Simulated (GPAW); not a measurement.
**How SnTe absorbs and reflects light**

Aim: the dielectric function of SnTe, and the optical constants that follow from it. The cell comes from an older database entry, whose edges can differ from later determinations, mostly by under a per cent.

Main program and level: GPAW 26.7.0; DFT, PBE, plane-wave PAW (GPAW data sets), scalar-relativistic, RPA, optical limit.

The database entry behind the starting cell differs from later determinations by our own check (about 0.3 % short), so it need not match the best structure at ambient conditions.

### 1. The structure

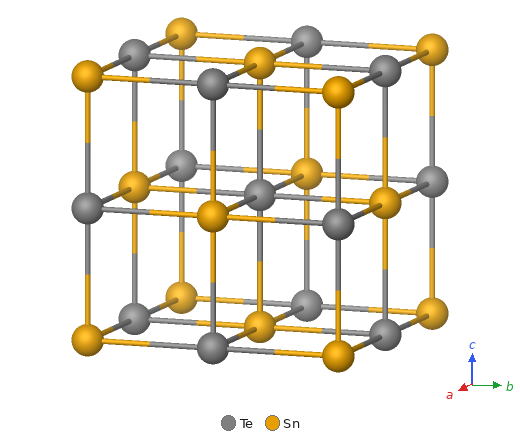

The starting structure, seen slightly off an axis (tellurium grey, tin orange). This picture shows the conventional cell, with its axes. Some periodic images of atoms are drawn too.

### 2. Ground state

First the ground state: is it a metal or has it a gap?

This step: DFT, PBE, plane-wave PAW (GPAW data sets), scalar-relativistic, ground state (GPAW 26.7.0).

Input file gs.py:

```python
from ase import Atoms
from ase.dft.bandgap import bandgap
from gpaw import GPAW, PW, FermiDirac

atoms = Atoms(['Te', 'Sn'],
              cell=[[0.000000000000, 3.150850000000, 3.150850000000],
                    [3.150850000000, 0.000000000000, 3.150850000000],
                    [3.150850000000, 3.150850000000, 0.000000000000]],
              scaled_positions=[[0.500000000000, 0.500000000000, 0.500000000000],
                                [0.000000000000, 0.000000000000, 0.000000000000]],
              pbc=[True, True, True])
atoms.calc = GPAW(mode=PW(500), xc='PBE', kpts={'size': (6, 6, 6), 'gamma': True},
                  occupations=FermiDirac(0.05), maxiter=150, txt='gs.txt')
print('energy (eV)', atoms.get_potential_energy())
print('Fermi level (eV)', atoms.calc.get_fermi_level())
print('valence electrons', atoms.calc.get_number_of_electrons())
print('gap (eV)', bandgap(atoms.calc, output=None)[0])
print('direct gap (eV)', bandgap(atoms.calc, direct=True, output=None)[0])
atoms.calc.write('gs.gpw')
```

Launch:

```console
> OMP_NUM_THREADS=1 python gs.py
```

Numbers of over 12 decimals in the logs are rounded to 6 here.

Output:

```text
__  _  _
 | _ |_)|_||  |
 |__||  | ||/\| - 26.7.0

Versions:
  Python: 3.12.14
  ASE:    3.29.0
  Numpy:  2.5.5
  Scipy:  1.18.1
  Libxc:  7.0.0

Input parameters:
  mode=PW(ecut=500.0),
  kpts=MonkhorstPack(size=(6, 6, 6), gamma=True),
  maxiter=150,
  occupations=Occupations(name='fermi-dirac', width=0.05, fixmagmom=False),
  xc=XC(name='PBE')

Diagonalizing LCAO Hamiltonian
Converting LCAO to pw mode

                 Te

       Sn

Atoms  # Å, Bohr magnetons
|   | symbol |        x |        y |        z |    initial magnetic moments |
| 0 |     Te | 3.150850 | 3.150850 | 3.150850 | ( 0.0000,  0.0000,  0.0000) |
| 1 |     Sn | 0.000000 | 0.000000 | 0.000000 | ( 0.0000,  0.0000,  0.0000) |

Unit cell  # Å
| periodic |        x |        y |        z |  lengths |    angles |
|      yes | 0.000000 | 3.150850 | 3.150850 | 4.455975 | 60.000000 |
|      yes | 3.150850 | 0.000000 | 3.150850 | 4.455975 | 60.000000 |
|      yes | 3.150850 | 3.150850 | 0.000000 | 4.455975 | 60.000000 |

Number of symmetries: 48
Symmetry operations  # r_c * U_cc + t_c -> r_c
|    | kind |            matrix            |
|  0 |  σ   |  1, 0, 0,  1, 0,-1,  1,-1, 0 |
|  1 |  C2  |  1, 0, 0,  1,-1, 0,  1, 0,-1 |
|  2 |  E   |  1, 0, 0,  0, 1, 0,  0, 0, 1 |
|  3 |  σ   |  1, 0, 0,  0, 0, 1,  0, 1, 0 |
|  4 |  C4  |  1, 0,-1,  1, 0, 0,  1,-1, 0 |
|  5 |  S6  |  1, 0,-1,  1,-1, 0,  1, 0, 0 |
|  6 |  σ   |  1, 0,-1,  0, 1,-1,  0, 0,-1 |
|  7 |  C3  |  1, 0,-1,  0, 0,-1,  0, 1,-1 |
|  8 |  S6  |  1,-1, 0,  1, 0, 0,  1, 0,-1 |
|  9 |  C4  |  1,-1, 0,  1, 0,-1,  1, 0, 0 |
| 10 |  C3  |  1,-1, 0,  0,-1, 1,  0,-1, 0 |
| 11 |  σ   |  1,-1, 0,  0,-1, 0,  0,-1, 1 |
| 12 |  σ   |  0, 1, 0,  1, 0, 0,  0, 0, 1 |
| 13 |  C4  |  0, 1, 0,  0, 1,-1, -1, 1, 0 |
| 14 |  C3  |  0, 1, 0,  0, 0, 1,  1, 0, 0 |
| 15 |  S6  |  0, 1, 0, -1, 1, 0,  0, 1,-1 |
| 16 |  C2  |  0, 1,-1,  1, 0,-1,  0, 0,-1 |
| 17 |  σ   |  0, 1,-1,  0, 1, 0, -1, 1, 0 |
| 18 |  S4  |  0, 1,-1,  0, 0,-1,  1, 0,-1 |
| 19 |  C4  |  0, 1,-1, -1, 1, 0,  0, 1, 0 |
| 20 |  C3  |  0, 0, 1,  1, 0, 0,  0, 1, 0 |
| 21 |  σ   |  0, 0, 1,  0, 1, 0,  1, 0, 0 |
| 22 |  S6  |  0, 0, 1,  0,-1, 1, -1, 0, 1 |
| 23 |  C4  |  0, 0, 1, -1, 0, 1,  0,-1, 1 |
| 24 |  S4  |  0, 0,-1,  1, 0,-1,  0, 1,-1 |
| 25 |  C3  |  0, 0,-1,  0, 1,-1,  1, 0,-1 |
| 26 |  C2  |  0, 0,-1,  0,-1, 0, -1, 0, 0 |
| 27 |  S6  |  0, 0,-1, -1, 0, 0,  0,-1, 0 |
| 28 |  S4  |  0,-1, 1,  1,-1, 0,  0,-1, 0 |
| 29 |  C4  |  0,-1, 1,  0, 0, 1, -1, 0, 1 |
| 30 |  C2  |  0,-1, 1,  0,-1, 0,  1,-1, 0 |
| 31 |  σ   |  0,-1, 1, -1, 0, 1,  0, 0, 1 |
| 32 |  C3  |  0,-1, 0,  1,-1, 0,  0,-1, 1 |
| 33 |  S6  |  0,-1, 0,  0, 0,-1, -1, 0, 0 |
| 34 |  S4  |  0,-1, 0,  0,-1, 1,  1,-1, 0 |
| 35 |  C2  |  0,-1, 0, -1, 0, 0,  0, 0,-1 |
| 36 |  C2  | -1, 1, 0,  0, 1, 0,  0, 1,-1 |
| 37 |  S6  | -1, 1, 0,  0, 1,-1,  0, 1, 0 |
| 38 |  S4  | -1, 1, 0, -1, 0, 1, -1, 0, 0 |
| 39 |  C3  | -1, 1, 0, -1, 0, 0, -1, 0, 1 |
| 40 |  S6  | -1, 0, 1,  0, 0, 1,  0,-1, 1 |
| 41 |  C2  | -1, 0, 1,  0,-1, 1,  0, 0, 1 |
| 42 |  C3  | -1, 0, 1, -1, 1, 0, -1, 0, 0 |
| 43 |  S4  | -1, 0, 1, -1, 0, 0, -1, 1, 0 |
| 44 |  C2  | -1, 0, 0,  0, 0,-1,  0,-1, 0 |
| 45 |  i   | -1, 0, 0,  0,-1, 0,  0, 0,-1 |
| 46 |  σ   | -1, 0, 0, -1, 1, 0, -1, 0, 1 |
| 47 |  C2  | -1, 0, 0, -1, 0, 1, -1, 1, 0 |

BZ-sampling:
  Number of BZ points: 216
  Number of IBZ points: 16

  Monkhorst-Pack size: [6, 6, 6]
  Monkhorst-Pack shift: [0.083333, 0.083333, 0.083333]

K-points  # in reciprocal-cell coordinates
|     |                                coordinates |     weight |
|   0 | (  0.00000000,   0.00000000,   0.00000000) | 0.00462963 |
|   1 | (  0.16666667,   0.16666667,   0.00000000) | 0.02777778 |
|   2 | (  0.16666667,   0.16666667,   0.16666667) | 0.03703704 |
|   3 | (  0.33333333,   0.16666667,   0.16666667) | 0.05555556 |
|   4 | (  0.33333333,   0.33333333,  -0.33333333) | 0.05555556 |
|   5 | (  0.33333333,   0.33333333,   0.00000000) | 0.02777778 |
|   6 | (  0.33333333,   0.33333333,   0.16666667) | 0.11111111 |
|   7 | (  0.33333333,   0.33333333,   0.33333333) | 0.03703704 |
|   8 | (  0.50000000,   0.33333333,  -0.33333333) | 0.11111111 |
|   9 | (  0.50000000,   0.33333333,  -0.16666667) | 0.05555556 |
| ... |                                            |            |
|  15 | (  0.50000000,   0.50000000,   0.50000000) | 0.01851852 |

Plane wave coefficients: 1639
Cutoff: 500.0 eV

Spin-components: 1 (collinear spins)
Bands:           13
Projectors:      11
Spin-degeneracy: 2
Datatype:        complex128

Parallelization:
  kpt:    1
  domain: 1
  band:   1

Density:
  Valence electrons: 20.0
  Components: 1
  Grid points: [24 24 24]
  Charge: 0.0  # |e|

Potential:
  Grid points: [24 24 24]

species:
  Te:
    name:    Tellurium
    id:
    Z:       52.0
    valence: 6
    core:    46
    charge:  0.0  # [|e|]
    compensation charges:
      type: gauss
      rc: 0.36  # [Å]
      lmax: 2
    cutoffs:
      filter: 2.09  # [Å]
      core: 3.17  # [Å]
    projectors
    | kind |    occ | energy [eV] | rcut [Å] |
    |   5s |  2.000 |     -15.089 |    1.180 |
    |   5p |  4.000 |      -5.955 |    1.196 |
    |    s |        |      12.123 |    1.180 |
    |    p |        |      21.256 |    1.196 |
    |    d |        |       0.000 |    1.238 |

    Using partial waves for Te as LCAO basis

  Sn:
    name:    Tin
    id:
    Z:       50.0
    valence: 14
    core:    36
    charge:  0.0  # [|e|]
    compensation charges:
      type: gauss
      rc: 0.38  # [Å]
      lmax: 2
    cutoffs:
      filter: 2.23  # [Å]
      core: 2.35  # [Å]
    projectors
    | kind |    occ | energy [eV] | rcut [Å] |
    |   5s |  2.000 |     -10.538 |    1.201 |
    |   5p |  2.000 |      -3.696 |    1.270 |
    |   4d | 10.000 |     -25.845 |    1.185 |
    |    s |        |      16.674 |    1.201 |
    |    p |        |      23.515 |    1.270 |
    |    d |        |       1.367 |    1.185 |

    Using partial waves for Sn as LCAO basis

Reference energy: -352801.376741  # eV

eigensolver:
  PPCG
  Converge bands: occupied
  niter=2

density mixing:
  MSR1-Mixer
  Pratt-step length: 0.05
  Maximum mixing coefficient: 0.75
  Old densities: 10
  SVD Regularization: 0.005
  Good broyden scale: 1.0
  Trust region scale: 1.0
  Backstep threshold: 4.0
  History deletion threshold: 6.0
  Fourier metric: weight=20.0, sigma=0.015

occupation numbers:
  Fermi-Dirac:
    width: 0.0500  # eV

poisson solver:
  ecut: 4000.0  # eV

xc functional:
  name: PBE with 2 nearest neighbor stencil

convergence criteria:
- Maximum [total energy] change in last 3 cyles: 0.0005 eV / valence electron
- Maximum integral of absolute [dens]ity change: 0.0001 electrons / valence electron
- Maximum integral of absolute [eigenst]ate change: 4e-08 eV^2 / valence electron
maximum number of iterations: 150

SCF iterations
|iter     |      energy | eigst |  dens |
|iter:   1||   -7.834249 | -0.03 |       |
|iter:   2||   -7.829847 | -2.11 | -1.48 |
|iter:   3||   -7.799428 | -2.46 | -1.52 |
|iter:   4||   -7.800948 | -3.85 | -2.05 |
|iter:   5||   -7.801243c| -4.53 | -2.53 |
|iter:   6||   -7.801257c| -5.86 | -3.22 |
|iter:   7||   -7.801258c| -7.06 | -4.03c|
|iter:   8||   -7.801258c| -7.74c| -4.64c|

Converged in 8 steps
SCF loop duration: 4.447 s (0.556 s/step)
Energy contributions relative to reference atoms: (reference = -352801.376741)

Energy contributions:
  Kinetic:          14.877807
  Coulomb:         -14.944621
  Zero:              0.161271
  External:          0.000000
  Xc:               -7.894623
  Entropy:          -0.002185
  Spinorbit:         0.000000
  ----------------------------
  Free energy:      -7.802350
  Extrapolated:     -7.801258

dipole moment: (-21.373445, -21.373445, -21.373445)  # |e|*Ang

Fermi level: 6.521
Eigenvalues  # (at kpt = [0.000, 0.000, 0.000])
| band index |      eig [eV] | occ [0-2] |
|          0 |       -15.439 |     2.000 |
|        ... |               |           |
|          2 |       -15.431 |     2.000 |
|          3 |       -15.431 |     2.000 |
|          4 |       -15.431 |     2.000 |
|          5 |        -6.329 |     2.000 |
|          6 |         1.800 |     2.000 |
|          7 |         4.306 |     2.000 |
|          8 |         4.306 |     2.000 |
|          9 |         4.306 |     2.000 |
|         10 |         9.802 |     0.000 |
|         11 |         9.802 |     0.000 |
|         12 |         9.802 |     0.000 |

Gap: 0.107 eV
Transition (v -> c):
  (s=0, k=15, n=9, [0.50, 0.50, 0.50]) -> (s=0, k=15, n=10, [0.50, 0.50, 0.50])
No difference between direct/indirect transitions

--- standard output ---
energy (eV) -7.801258
Fermi level (eV) 6.520670
valence electrons 20.0
gap (eV) 0.106524
direct gap (eV) 0.106524
```

Wall time 5.8 s (1 thread of Arm Neoverse V2, shared host); peak memory 0.14 GiB.

Read-outs, printed or worked out from the files:

* energy: -7.801 eV
* Fermi energy: 6.521 eV
* electrons: 20

The gap, 0.11 eV, is so small that the occupations stay smeared, and the carriers that the smearing makes get a Drude term.

### 3. Bands for the response

At the fixed density, many empty bands are solved on the mesh of the response, since the spectrum sums over them.

This step: DFT, PBE, plane-wave PAW (GPAW data sets), scalar-relativistic, bands at fixed density (GPAW 26.7.0).

Input file nscf.py:

```python
from ase.dft.bandgap import bandgap
from gpaw import GPAW, FermiDirac

calc = GPAW('gs.gpw').fixed_density(kpts={'size': (10, 10, 10), 'gamma': True}, nbands=46, convergence={'bands': 40},
                                    occupations=FermiDirac(0.05), txt='nscf.txt')
print('gap (eV)', bandgap(calc, output=None)[0])
print('direct gap (eV)', bandgap(calc, direct=True, output=None)[0])
print('top band over the Fermi level (eV)', min(calc.get_eigenvalues(kpt=k)[39] for k in range(len(calc.get_ibz_k_points()))) - calc.get_fermi_level())
calc.write('full.gpw', mode='all')
```

Launch:

```console
> OMP_NUM_THREADS=1 python nscf.py
```

Output:

```text
Diagonalizing LCAO Hamiltonian
Converting LCAO to pw mode
convergence criteria:
- Maximum integral of absolute [eigenst]ate change: 4e-08 eV^2 / valence electron
maximum number of iterations: 150

SCF iterations
|iter     |      energy | eigst |  dens |
|iter:   1||             | +3.68 |       |
|iter:   2||             | +2.26 |       |
|iter:   3||             | +1.37 |       |
|iter:   4||             | +0.37 |       |
|iter:   5||             | -0.46 |       |
|iter:   6||             | -1.22 |       |
|iter:   7||             | -1.94 |       |
|iter:   8||             | -2.72 |       |
|iter:   9||             | -3.48 |       |
|iter:  10||             | -4.25 |       |
|iter:  11||             | -5.01 |       |
|iter:  12||             | -5.75 |       |
|iter:  13||             | -6.44 |       |
|iter:  14||             | -7.04 |       |
|iter:  15||             | -7.55c|       |
SCF steps: 15
  __  _  _
 | _ |_)|_||  |
 |__||  | ||/\| - 26.7.0

Versions:
  Python: 3.12.14
  ASE:    3.29.0
  Numpy:  2.5.5
  Scipy:  1.18.1
  Libxc:  7.0.0

Input parameters:
  mode=PW(ecut=500.0),
  convergence={'bands': 40},
  gpts=array([24, 24, 24]),
  kpts=MonkhorstPack(size=(10, 10, 10), gamma=True),
  maxiter=150,
  nbands=46,
  occupations=Occupations(name='fermi-dirac', width=0.05, fixmagmom=False),
  parallel={},
  xc=XC(name='PBE')

--- standard output ---
gap (eV) 0.106524
direct gap (eV) 0.106524
top band over the Fermi level (eV) 27.287142
```

Wall time 75 s (1 thread); peak memory 0.22 GiB.

### 4. Dielectric function, RPA

Transitions between filled and empty bands, summed over the zone, give the optical response, so mesh, band count and broadening shape it.

The induced potential is part of this response.

This step: DFT, PBE, plane-wave PAW (GPAW data sets), scalar-relativistic, RPA, optical limit (GPAW 26.7.0).

Input file df.py:

```python
from gpaw.response.df import DielectricFunction

df = DielectricFunction('full.gpw', frequencies={'type': 'nonlinear', 'domega0': 0.03, 'omega2': 8},
                        ecut=50,
                        eta=0.15,
                        nbands=40,
                        rate=0.05,
                        txt='df.txt')
for direction in ['x', 'z']:
    df.get_dielectric_function(xc='RPA', direction=direction, filename=f'df_{direction}.csv')
```

Launch:

```console
> OMP_NUM_THREADS=1 python df.py
```

Output:

```text
Using integrator: PointIntegrator
NonLinearFrequencyDescriptor(from 0.000 to 51.823 eV, 470 points)
Nonperiodic BCs:  [False False False]
Using integrator: PointIntegrator
NonLinearFrequencyDescriptor(from 0.000 to 51.823 eV, 470 points)
Nonperiodic BCs:  [False False False]
Using integrator: PointIntegrator

Calculating chi0 body with:
    Ground state adapter containing:
    Number of spins: 1
    Number of kpoints: 1000
    Number of irreducible kpoints: 47
    Number of completely occupied states: 9
    Number of partially occupied states: 13

    Linear response parametrization:
    q_c: [0.0, 0.0, 0.0]
    Number of frequency points: 470
    Planewave cutoff: 50.0
    Number of bands: 40
    Number of planewaves: 59
    Broadening (eta): 0.15

Integrating chi0 body.

Symmetries of q_c:
    Direct symmetries (Uq -> q): 48
    Indirect symmetries (TUq -> q): 0
In total 48 allowed symmetries.

47 groups of equivalent kpoints. 95.3% reduction.

Integral kind: spectral function

Calculating chi0 optical extensions with:
    Ground state adapter containing:
    Number of spins: 1
    Number of kpoints: 1000
    Number of irreducible kpoints: 47
    Number of completely occupied states: 9
    Number of partially occupied states: 13

    Linear response parametrization:
    Number of frequency points: 470
    Planewave cutoff: 50.0
    Number of bands: 40
    Number of planewaves: 59
    Broadening (eta): 0.15
Integrating chi0 head and wings.

Symmetries of q_c:
    Direct symmetries (Uq -> q): 48
    Indirect symmetries (TUq -> q): 0
In total 48 allowed symmetries.

47 groups of equivalent kpoints. 95.3% reduction.

Integral kind: spectral function wings

Calculating drude chi0 with:
    Number of frequency points:470
    Plasma frequency decay rate: 0.05 eV

    Ground state adapter containing:
    Number of spins: 1
    Number of kpoints: 1000
    Number of irreducible kpoints: 47
    Number of completely occupied states: 9
    Number of partially occupied states: 13

Symmetries of q_c:
    Direct symmetries (Uq -> q): 48
    Indirect symmetries (TUq -> q): 0
In total 48 allowed symmetries.

47 groups of equivalent kpoints. 95.3% reduction.

Integral kind: intraband
Plasma frequency:
[[0.13+0.j 0.  -0.j 0.  -0.j]
 [0.  -0.j 0.13+0.j 0.  -0.j]
 [0.  +0.j 0.  -0.j 0.13+0.j]]
```

Wall time 13 s (1 thread); peak memory 0.3 GiB.

Some rows of df_x.csv (energy; Re and Im without local fields; Re and Im with them):

```text
0.000000, 110.007805, 0.000000, 105.883066, 0.000000
0.460735, 62.847149, 23.121166, 58.336793, 21.936226
0.943989, 36.209763, 68.497899, 34.866394, 64.319932
1.451455, 28.385422, 55.275521, 26.756253, 49.864660
1.984998, -29.012127, 36.457678, -28.303023, 37.585951
2.546682, -17.976503, 17.390880, -17.437735, 17.260738
3.138794, -12.164730, 11.535703, -11.752479, 11.459411
3.763875, -7.430960, 5.016069, -7.636886, 4.807316
4.424758, -3.779072, 2.579917, -4.351115, 2.409610
5.124608, -0.698657, 3.060991, -1.688955, 2.447987
5.866977, -1.046937, 5.019035, -1.336121, 3.667195
6.655862, -2.650468, 5.612467, -1.599473, 4.361973
7.495775, -2.813622, 3.032772, -2.205534, 2.655792
8.391833, -1.876276, 2.124677, -1.487283, 1.607333
9.349861, -1.662423, 1.417756, -1.243336, 1.319456
10.376517, -1.263267, 1.009736, -0.901168, 1.026795
11.479449, -0.875310, 0.674650, -0.666286, 0.757868
12.667487, -0.404372, 0.570348, -0.233247, 0.520812
13.950874, -0.221148, 0.337107, -0.141267, 0.329071
```

(Part 1 of 2 ends here.)

[Machine, clock and banner lines and Python warnings are left out of the logs.]

[Logs are printed without paths, hosts, clocks, repeated set-up lines and the standing remarks that a program may print on its own settings, such as how far it seeks lower states.]

[Hosts, paths, dates, database ids (printed as entryN), source tags and the programs' standing remarks are cut or masked in the printed files.]
